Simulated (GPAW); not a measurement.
# The band structure of Cl₂

Cl₂, orthorhombic, space group Cmce (No. 64); a = 6.290 Å, b = 4.500 Å and c = 8.210 Å. The bands below were taken from a PBE calculation by GPAW (a plane-wave cutoff of 450 eV). Dots are the computed points. Zero is the top of the valence band.

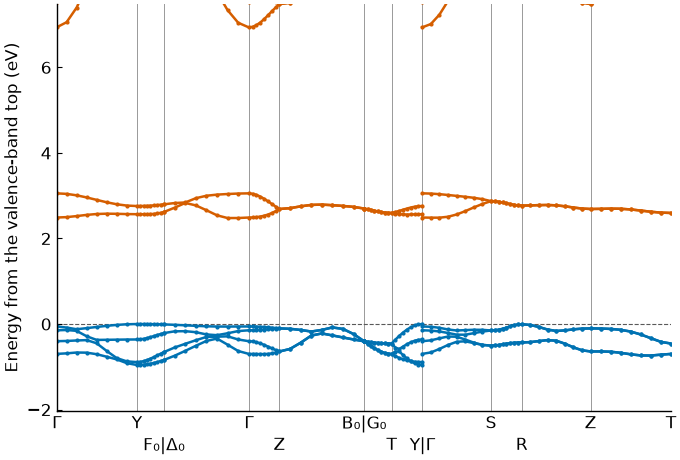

**Where on the path does the valence band peak?** At Y. Another maximum, at R, lies only 4 meV lower.

**Where is the bottom of the conduction band?** Between Γ and Δ₀ (about 25 % of the way from Γ). Another minimum, between Γ and S (about 12 % of the way from Γ), lies only 9 meV higher.

**Is the gap on this path direct, and how large is it?** Indirect, 2.48 eV; the smallest vertical gap is 2.54 eV.

PBE as a rule gives too small a gap, so the measured one is probably larger.

Measured cost of this study's runs, whether or not they are used above (GPAW, PBE, Cl, 4 atoms, cutoff 450 eV), all on 4 MPI ranks of Arm Neoverse V1, shared host:

| run | k-mesh | wall time |
| --- | --- | --- |
| SCF | 6×6×4 | 21 s |
| bands | – | 31 s |

Each time is that of one step. Some steps read the files of earlier runs, which need not all be listed here.
